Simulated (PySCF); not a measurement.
# C6H5N (triplet): fields and orbitals

For C6H5N (triplet), the scripts below see where an electron leaves and enters, treat its π system by CASSCF and NEVPT2 and analyse its density (charges, bond critical points, surface potential).

Method: levels as typed in each script, gas phase, geometry from GFN2-xTB; program: PySCF 2.14.0.

**1. The system as given**

SMILES `[N]c1ccccc1`, 12 atoms, charge 0, spin multiplicity 3.

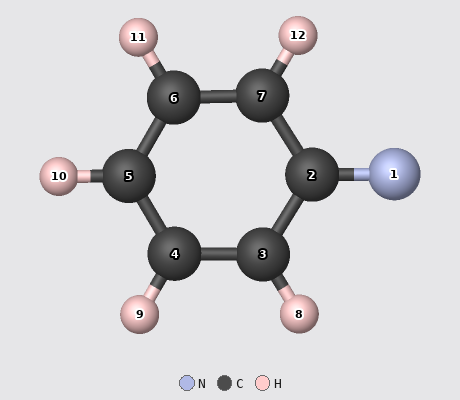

The structure; nitrogen light blue, carbon dark grey, hydrogen pink; atoms are numbered from 1 in the order of the file.

Coordinates:

```
N    -2.3641    0.0001    0.0000
C    -1.0962    0.0000    0.0000
C    -0.3290    1.2260    0.0000
C     1.0363    1.2048    0.0000
C     1.7392    0.0000    0.0000
C     1.0362   -1.2048    0.0000
C    -0.3291   -1.2260    0.0000
H    -0.8863    2.1492    0.0000
H     1.5799    2.1390    0.0000
H     2.8178    0.0000    0.0000
H     1.5798   -2.1391    0.0000
H    -0.8865   -2.1492    0.0000
```

**2. Removing and adding an electron (PBE/def2-svp)**

input.py reads:

```python
import numpy as np
from pyscf import gto, scf, dft
from pyscf.scf import atom_ks, atom_hf
from scipy.linalg import block_diag

def solve(mol, dm0=None, hcore=None):
    mf = (dft.UKS if mol.spin else dft.RKS)(mol, xc='pbe')
    mf.grids.level = 3
    mf = mf.density_fit(auxbasis='def2-universal-jkfit')
    mf.conv_tol, mf.max_cycle = 1e-8, 80
    if hcore is not None:
        mf.get_hcore = lambda *args: hcore
    mf.kernel(dm0)
    if not mf.converged:
        mf = mf.newton().run(mf.mo_coeff, mf.mo_occ, max_cycle=30)
    assert mf.converged, 'SCF not converged'
    return mf

mol = gto.M(atom='''
N     -2.36412     0.00005     0.00000
C     -1.09621     0.00001     0.00000
C     -0.32902     1.22602     0.00000
C      1.03626     1.20477     0.00000
C      1.73925    -0.00002     0.00000
C      1.03618    -1.20484     0.00000
C     -0.32911    -1.22599     0.00000
H     -0.88632     2.14924     0.00000
H      1.57995     2.13897     0.00000
H      2.81783     0.00000     0.00000
H      1.57980    -2.13908     0.00000
H     -0.88647    -2.14917     0.00000
''', basis='def2-svp', charge=0, spin=2, verbose=4)
mf = solve(mol)
out = dict(e0=mf.e_tot, dm0=mf.make_rdm1(), c=mf.mo_coeff, occ=mf.mo_occ, eps=mf.mo_energy)
for name, dq, spin in [('cation', 1, 1), ('anion', -1, 1)]:
    ion = mol.copy().set(charge=mol.charge + dq, spin=spin).build()
    mi = solve(ion)
    if spin and dq > 0 and mol.nao < 130:
        c, _, stable, _ = mi.stability(return_status=True)
        if not stable:
            mi = solve(ion, mi.make_rdm1(c, mi.mo_occ))
    print(name, 'vertical energy change / eV', (mi.e_tot - mf.e_tot) * 27.211386)
    out.update({'e_' + name: mi.e_tot, 'dm_' + name: mi.make_rdm1(), 's2_' + name: mi.spin_square()[0], 'eps_' + name: mi.mo_energy, 'occ_' + name: mi.mo_occ})
# spherically averaged free atoms, for the promolecule
atm = atom_ks.get_atm_nrks(mol, xc='pbe')
pro = block_diag(*[(atm[a[0]][2] * atm[a[0]][3]) @ atm[a[0]][2].T for a in mol._atom])
np.savez('result.npz', pro=pro, **out)
```

The run is started by

```
> OMP_NUM_THREADS=1 python input.py
```

The program printed:

```text
[ENV] PYSCF_TMPDIR <dir>
[ENV] PYSCF_MAX_MEMORY 1375
[INPUT] verbose = 4
[INPUT] num. atoms = 12
[INPUT] num. electrons = 48
[INPUT] charge = 0
[INPUT] spin (= nelec alpha-beta = 2S) = 2
[INPUT] symmetry False subgroup None
[INPUT] Mole.unit = angstrom
[INPUT] Symbol           X                Y                Z      unit          X                Y                Z       unit  Magmom
[INPUT]  1 N     -2.364120000000   0.000050000000   0.000000000000 AA   -4.467539325607   0.000094486306   0.000000000000 Bohr   0.0
[INPUT]  2 C     -1.096210000000   0.000010000000   0.000000000000 AA   -2.071536675009   0.000018897261   0.000000000000 Bohr   0.0
[INPUT]  3 C     -0.329020000000   1.226020000000   0.000000000000 AA   -0.621757689504   2.316842023239   0.000000000000 Bohr   0.0
[INPUT]  4 C      1.036260000000   1.204770000000   0.000000000000 AA    1.958247593842   2.276685343092   0.000000000000 Bohr   0.0
[INPUT]  5 C      1.739250000000  -0.000020000000   0.000000000000 AA    3.286706162150  -0.000037794522   0.000000000000 Bohr   0.0
[INPUT]  6 C      1.036180000000  -1.204840000000   0.000000000000 AA    1.958096415752  -2.276817623921   0.000000000000 Bohr   0.0
[INPUT]  7 C     -0.329110000000  -1.225990000000   0.000000000000 AA   -0.621927764856  -2.316785331456   0.000000000000 Bohr   0.0
[INPUT]  8 H     -0.886320000000   2.149240000000   0.000000000000 AA   -1.674902058725   4.061474975960   0.000000000000 Bohr   0.0
[INPUT]  9 H      1.579950000000   2.138970000000   0.000000000000 AA    2.985672790507   4.042067488661   0.000000000000 Bohr   0.0
[INPUT] 10 H      2.817830000000   0.000000000000   0.000000000000 AA    5.324926965583   0.000000000000   0.000000000000 Bohr   0.0
[INPUT] 11 H      1.579800000000  -2.139080000000   0.000000000000 AA    2.985389331588  -4.042275358535   0.000000000000 Bohr   0.0
[INPUT] 12 H     -0.886470000000  -2.149170000000   0.000000000000 AA   -1.675185517643  -4.061342695131   0.000000000000 Bohr   0.0

nuclear repulsion = 252.731011050443
number of shells = 57
number of NR pGTOs = 203
number of NR cGTOs = 123
basis = def2-svp
ecp = {}

******** <class 'pyscf.df.df_jk.DFUKS'> ********
method = DFUKS
initial guess = minao
damping factor = 0
level_shift factor = 0
DIIS = <class 'pyscf.scf.diis.CDIIS'>
diis_start_cycle = 1
diis_space = 8
diis_damp = 0
SCF conv_tol = 1e-08
SCF conv_tol_grad = None
SCF max_cycles = 80
direct_scf = False
number electrons alpha = 25  beta = 23
XC library pyscf.dft.libxc version 7.0.0
    S. Lehtola, C. Steigemann, M. J.T. Oliveira, and M. A.L. Marques.,  SoftwareX 7, 1–5 (2018)
XC functionals = pbe
    J. P. Perdew, K. Burke, and M. Ernzerhof.,  Phys. Rev. Lett. 77, 3865 (1996)
    J. P. Perdew, K. Burke, and M. Ernzerhof.,  Phys. Rev. Lett. 78, 1396 (1997)
    J. P. Perdew, K. Burke, and M. Ernzerhof.,  Phys. Rev. Lett. 77, 3865 (1996)
    J. P. Perdew, K. Burke, and M. Ernzerhof.,  Phys. Rev. Lett. 78, 1396 (1997)
radial grids:
    Treutler-Ahlrichs [JCP 102, 346 (1995); DOI:10.1063/1.469408] (M4) radial grids

becke partition: Becke, JCP 88, 2547 (1988); DOI:10.1063/1.454033
pruning grids: <function nwchem_prune at 0xe46bc1f3b600>
grids dens level: 3
symmetrized grids: False
atomic radii adjust function: <function treutler_atomic_radii_adjust at 0xe46bc1f70540>
small_rho_cutoff = 0
Set gradient conv threshold to 0.0001
tot grids = 147656
init E= -286.566510760659
[... the frontier-level lines of each cycle are left out ...]


cycle= 1 E= -285.682291795316  delta_E= 0.884  |g|= 0.264  |ddm|= 3.44
cycle= 2 E= -285.659257916464  delta_E= 0.023  |g|= 0.347  |ddm|= 0.754
cycle= 3 E= -285.716799393006  delta_E= -0.0575  |g|= 0.131  |ddm|= 0.514
cycle= 4 E= -285.727429382061  delta_E= -0.0106  |g|= 0.0382  |ddm|= 0.224
cycle= 5 E= -285.728277456406  delta_E= -0.000848  |g|= 0.0141  |ddm|= 0.0593
cycle= 6 E= -285.728363530189  delta_E= -8.61e-05  |g|= 0.00837  |ddm|= 0.0221
cycle= 7 E= -285.728399786716  delta_E= -3.63e-05  |g|= 0.00354  |ddm|= 0.013
cycle= 8 E= -285.728405422252  delta_E= -5.64e-06  |g|= 0.00213  |ddm|= 0.00568
cycle= 9 E= -285.728408194091  delta_E= -2.77e-06  |g|= 0.000374  |ddm|= 0.00311
cycle= 10 E= -285.728408286472  delta_E= -9.24e-08  |g|= 0.000251  |ddm|= 0.00076
cycle= 11 E= -285.728408323026  delta_E= -3.66e-08  |g|= 8.71e-05  |ddm|= 0.00035
cycle= 12 E= -285.728408327205  delta_E= -4.18e-09  |g|= 7.31e-05  |ddm|= 0.00024
Extra cycle  E= -285.728408307084  delta_E= 2.01e-08  |g|= 0.000194  |ddm|= 0.000328
converged SCF energy = -285.728408307084  <S^2> = 2.0242498  2S+1 = 3.0161232

******** <class 'pyscf.df.df_jk.DFUKS'> ********
method = DFUKS
initial guess = minao
damping factor = 0
level_shift factor = 0
DIIS = <class 'pyscf.scf.diis.CDIIS'>
diis_start_cycle = 1
diis_space = 8
diis_damp = 0
SCF conv_tol = 1e-08
SCF conv_tol_grad = None
SCF max_cycles = 80
direct_scf = False
number electrons alpha = 24  beta = 23
XC library pyscf.dft.libxc version 7.0.0
    S. Lehtola, C. Steigemann, M. J.T. Oliveira, and M. A.L. Marques.,  SoftwareX 7, 1–5 (2018)
XC functionals = pbe
    J. P. Perdew, K. Burke, and M. Ernzerhof.,  Phys. Rev. Lett. 77, 3865 (1996)
    J. P. Perdew, K. Burke, and M. Ernzerhof.,  Phys. Rev. Lett. 78, 1396 (1997)
    J. P. Perdew, K. Burke, and M. Ernzerhof.,  Phys. Rev. Lett. 77, 3865 (1996)
    J. P. Perdew, K. Burke, and M. Ernzerhof.,  Phys. Rev. Lett. 78, 1396 (1997)
radial grids:
    Treutler-Ahlrichs [JCP 102, 346 (1995); DOI:10.1063/1.469408] (M4) radial grids

becke partition: Becke, JCP 88, 2547 (1988); DOI:10.1063/1.454033
pruning grids: <function nwchem_prune at 0xe46bc1f3b600>
grids dens level: 3
symmetrized grids: False
atomic radii adjust function: <function treutler_atomic_radii_adjust at 0xe46bc1f70540>
small_rho_cutoff = 0
Set gradient conv threshold to 0.0001
...
cycle= 8 E= -285.767346061214  delta_E= -0.00146  |g|= 0.0316  |ddm|= 0.117
cycle= 9 E= -285.767848328789  delta_E= -0.000502  |g|= 0.0043  |ddm|= 0.0368
cycle= 10 E= -285.76785733323  delta_E= -9e-06  |g|= 0.00204  |ddm|= 0.00667
cycle= 11 E= -285.767859308865  delta_E= -1.98e-06  |g|= 0.000865  |ddm|= 0.00283
cycle= 12 E= -285.767859911959  delta_E= -6.03e-07  |g|= 0.000189  |ddm|= 0.00175
cycle= 13 E= -285.767859956356  delta_E= -4.44e-08  |g|= 0.000135  |ddm|= 0.00062
cycle= 14 E= -285.767859967632  delta_E= -1.13e-08  |g|= 4.04e-05  |ddm|= 0.000248
cycle= 15 E= -285.767859968465  delta_E= -8.33e-10  |g|= 2.52e-05  |ddm|= 0.00011
Extra cycle  E= -285.767859965891  delta_E= 2.57e-09  |g|= 6.89e-05  |ddm|= 0.000138
converged SCF energy = -285.767859965891  <S^2> = 0.7560647  2S+1 = 2.0060555
anion vertical energy change / eV -1.0735343161258721
Spherically averaged atomic KS for {'N', 'C', 'H'}

******** <class 'pyscf.scf.atom_ks.AtomSphAverageRKS'> ********
method = AtomSphAverageRKS
initial guess = vsap
damping factor = 0
level_shift factor = 0
diis_start_cycle = 1
diis_space = 12
SCF conv_tol = 1e-09
SCF conv_tol_grad = None
SCF max_cycles = 50
direct_scf = True
direct_scf_tol = 1e-13
XC library pyscf.dft.libxc version 7.0.0
    S. Lehtola, C. Steigemann, M. J.T. Oliveira, and M. A.L. Marques.,  SoftwareX 7, 1–5 (2018)
XC functionals = pbe
    J. P. Perdew, K. Burke, and M. Ernzerhof.,  Phys. Rev. Lett. 77, 3865 (1996)
    J. P. Perdew, K. Burke, and M. Ernzerhof.,  Phys. Rev. Lett. 78, 1396 (1997)
    J. P. Perdew, K. Burke, and M. Ernzerhof.,  Phys. Rev. Lett. 77, 3865 (1996)
    J. P. Perdew, K. Burke, and M. Ernzerhof.,  Phys. Rev. Lett. 78, 1396 (1997)
radial grids:
    Treutler-Ahlrichs [JCP 102, 346 (1995); DOI:10.1063/1.469408] (M4) radial grids

becke partition: Becke, JCP 88, 2547 (1988); DOI:10.1063/1.454033
pruning grids: <function nwchem_prune at 0xe46bc1f3b600>
grids dens level: 3
symmetrized grids: False
atomic radii adjust function: <function treutler_atomic_radii_adjust at 0xe46bc1f70540>
User specified grid scheme (100, 434)
small_rho_cutoff = 0
Set gradient conv threshold to 3.16228e-05
tot grids = 24536
init E= 198.394219689306
cycle= 1 E= 198.389666218488  delta_E= -0.00455  |g|=    0  |ddm|= 0.375
cycle= 2 E= 198.387306030332  delta_E= -0.00236  |g|=    0  |ddm|= 0.273
cycle= 3 E= 198.383007696017  delta_E= -0.0043  |g|=    0  |ddm|= 0.136
cycle= 4 E= 198.382983584505  delta_E= -2.41e-05  |g|=    0  |ddm|= 0.027
cycle= 5 E= 198.382941887817  delta_E= -4.17e-05  |g|=    0  |ddm|= 0.0135
cycle= 6 E= 198.382941640779  delta_E= -2.47e-07  |g|=    0  |ddm|= 0.00272
cycle= 7 E= 198.382941215961  delta_E= -4.25e-07  |g|=    0  |ddm|= 0.00136
cycle= 8 E= 198.382941213428  delta_E= -2.53e-09  |g|=    0  |ddm|= 0.000276
cycle= 9 E= 198.38294120904  delta_E= -4.39e-09  |g|=    0  |ddm|= 0.000111
cycle= 10 E= 198.382941209007  delta_E= -3.21e-11  |g|=    0  |ddm|= 7.04e-06
Extra cycle  E= 198.382941209006  delta_E= -1.82e-12  |g|=    0  |ddm|= 7.51e-06
Atomic HF for atom  N  converged. SCF energy = 198.382941209006

******** <class 'pyscf.scf.atom_ks.AtomSphAverageRKS'> ********
method = AtomSphAverageRKS
initial guess = vsap
damping factor = 0
level_shift factor = 0
diis_start_cycle = 1
diis_space = 12
SCF conv_tol = 1e-09
SCF conv_tol_grad = None
SCF max_cycles = 50
direct_scf = True
direct_scf_tol = 1e-13
XC library pyscf.dft.libxc version 7.0.0
    S. Lehtola, C. Steigemann, M. J.T. Oliveira, and M. A.L. Marques.,  SoftwareX 7, 1–5 (2018)
XC functionals = pbe
    J. P. Perdew, K. Burke, and M. Ernzerhof.,  Phys. Rev. Lett. 77, 3865 (1996)
    J. P. Perdew, K. Burke, and M. Ernzerhof.,  Phys. Rev. Lett. 78, 1396 (1997)
    J. P. Perdew, K. Burke, and M. Ernzerhof.,  Phys. Rev. Lett. 77, 3865 (1996)
    J. P. Perdew, K. Burke, and M. Ernzerhof.,  Phys. Rev. Lett. 78, 1396 (1997)
radial grids:
    Treutler-Ahlrichs [JCP 102, 346 (1995); DOI:10.1063/1.469408] (M4) radial grids

becke partition: Becke, JCP 88, 2547 (1988); DOI:10.1063/1.454033
pruning grids: <function nwchem_prune at 0xe46bc1f3b600>
grids dens level: 3
symmetrized grids: False
atomic radii adjust function: <function treutler_atomic_radii_adjust at 0xe46bc1f70540>
User specified grid scheme (100, 434)
small_rho_cutoff = 0
Set gradient conv threshold to 3.16228e-05
tot grids = 24752
init E= 215.057856109478
cycle= 1 E= 215.042296297375  delta_E= -0.0156  |g|=    0  |ddm|= 0.663
cycle= 2 E= 215.036435705647  delta_E= -0.00586  |g|=    0  |ddm|= 0.41
cycle= 3 E= 215.031850045554  delta_E= -0.00459  |g|=    0  |ddm|= 0.203
cycle= 4 E= 215.03168480158  delta_E= -0.000165  |g|=    0  |ddm|= 0.0675
cycle= 5 E= 215.031561332288  delta_E= -0.000123  |g|=    0  |ddm|= 0.0337
cycle= 6 E= 215.0315566816  delta_E= -4.65e-06  |g|=    0  |ddm|= 0.0113
cycle= 7 E= 215.031553238001  delta_E= -3.44e-06  |g|=    0  |ddm|= 0.00564
cycle= 8 E= 215.03155310695  delta_E= -1.31e-07  |g|=    0  |ddm|= 0.00189
cycle= 9 E= 215.031553010064  delta_E= -9.69e-08  |g|=    0  |ddm|= 0.000946
cycle= 10 E= 215.03155300637  delta_E= -3.69e-09  |g|=    0  |ddm|= 0.000318
cycle= 11 E= 215.031553003519  delta_E= -2.85e-09  |g|=    0  |ddm|= 0.000108
cycle= 12 E= 215.031553003462  delta_E= -5.7e-11  |g|=    0  |ddm|= 1.22e-05
Extra cycle  E= 215.031553003457  delta_E= -4.66e-12  |g|=    0  |ddm|= 1.13e-05
Atomic HF for atom  C  converged. SCF energy = 215.031553003457

******** <class 'pyscf.scf.atom_ks.AtomSphAverageRKS'> ********
method = AtomSphAverageRKS
initial guess = vsap
damping factor = 0
level_shift factor = 0
diis_start_cycle = 1
diis_space = 12
SCF conv_tol = 1e-09
SCF conv_tol_grad = None
SCF max_cycles = 50
direct_scf = True
direct_scf_tol = 1e-13
XC library pyscf.dft.libxc version 7.0.0
    S. Lehtola, C. Steigemann, M. J.T. Oliveira, and M. A.L. Marques.,  SoftwareX 7, 1–5 (2018)
XC functionals = pbe
    J. P. Perdew, K. Burke, and M. Ernzerhof.,  Phys. Rev. Lett. 77, 3865 (1996)
    J. P. Perdew, K. Burke, and M. Ernzerhof.,  Phys. Rev. Lett. 78, 1396 (1997)
    J. P. Perdew, K. Burke, and M. Ernzerhof.,  Phys. Rev. Lett. 77, 3865 (1996)
    J. P. Perdew, K. Burke, and M. Ernzerhof.,  Phys. Rev. Lett. 78, 1396 (1997)
radial grids:
    Treutler-Ahlrichs [JCP 102, 346 (1995); DOI:10.1063/1.469408] (M4) radial grids

becke partition: Becke, JCP 88, 2547 (1988); DOI:10.1063/1.454033
pruning grids: <function nwchem_prune at 0xe46bc1f3b600>
grids dens level: 3
symmetrized grids: False
atomic radii adjust function: <function treutler_atomic_radii_adjust at 0xe46bc1f70540>
User specified grid scheme (100, 434)
small_rho_cutoff = 0
Set gradient conv threshold to 3.16228e-05
tot grids = 26240
init E= 252.284389960814
cycle= 1 E= 252.274120186967  delta_E= -0.0103  |g|=    0  |ddm|= 0.262
cycle= 2 E= 252.273969400387  delta_E= -0.000151  |g|=    0  |ddm|= 0.0321
cycle= 3 E= 252.273965966416  delta_E= -3.43e-06  |g|=    0  |ddm|= 0.00484
cycle= 4 E= 252.273965891349  delta_E= -7.51e-08  |g|=    0  |ddm|= 0.000716
cycle= 5 E= 252.273965889698  delta_E= -1.65e-09  |g|=    0  |ddm|= 0.000106
cycle= 6 E= 252.273965889667  delta_E= -3.05e-11  |g|=    0  |ddm|= 7.93e-06
Extra cycle  E= 252.273965889661  delta_E= -6.45e-12  |g|=    0  |ddm|= 6.63e-06
Atomic HF for atom  H  converged. SCF energy = 252.273965889661
```

It took 7.7 min on 1 thread of Arm Neoverse V2, shared host; peak memory 0.66 GiB.

The free atoms at the end serve only for the promolecule density; their printed energies are not used.

[end of part 1 of 3]
